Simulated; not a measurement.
# Phonons of EuS with PBEsol+U, PBE+D3(BJ)+U and PBE+U

EuS in the cubic space group Fm3̄m. Each set was computed at the lattice constants that its functional gives at zero pressure. All runs share their settings: phonons by linear response on a 4 × 4 × 4 mesh of wavevectors (a plane-wave cutoff of 420 eV and 12 × 12 × 12 k-points).

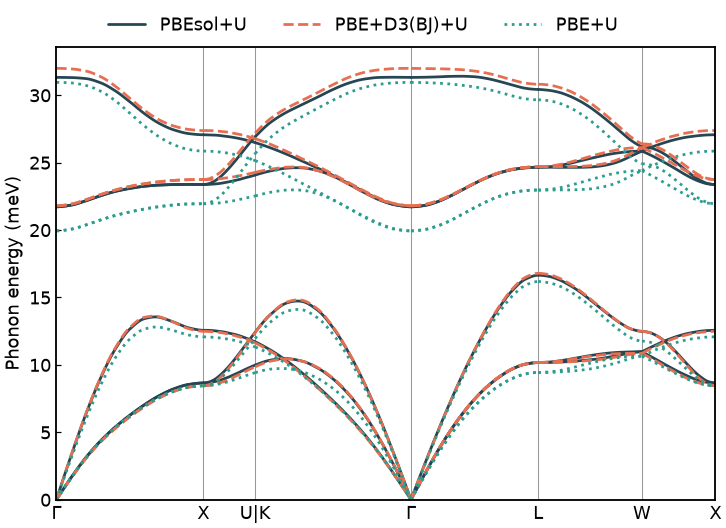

```
  functional  lattice constants  highest frequency on the path
    PBEsol+U        a = 5.883 Å                       31.4 meV
PBE+D3(BJ)+U        a = 5.914 Å                       32.0 meV
       PBE+U        a = 5.997 Å                       30.9 meV
```

The highest frequency is 32.0 meV with PBE+D3(BJ)+U and 30.9 meV with PBE+U, 3.4 % apart. At X the lowest branch lies at 8.7 meV (PBEsol+U), 8.5 meV (PBE+D3(BJ)+U) and 8.4 meV (PBE+U).

The run is spin-polarised and ferromagnetic; other magnetic orders weren't compared here.

Wall times of the underlying runs (DFPT phonons, EuS, 2 atoms, k-mesh 12×12×12, cutoff 420 eV, q-mesh 4×4×4), on shared hosts:

| level | hardware | wall time |
| --- | --- | --- |
| PBEsol+U, spin-polarised | 4 threads of Arm Neoverse V2 | 11 min |
| PBE+U+D3(BJ), spin-polarised | 4 threads of Intel Xeon at 2.70GHz | 17 min |
| PBE+U, spin-polarised | 4 threads of AMD EPYC (Zen 3) | 55 min |
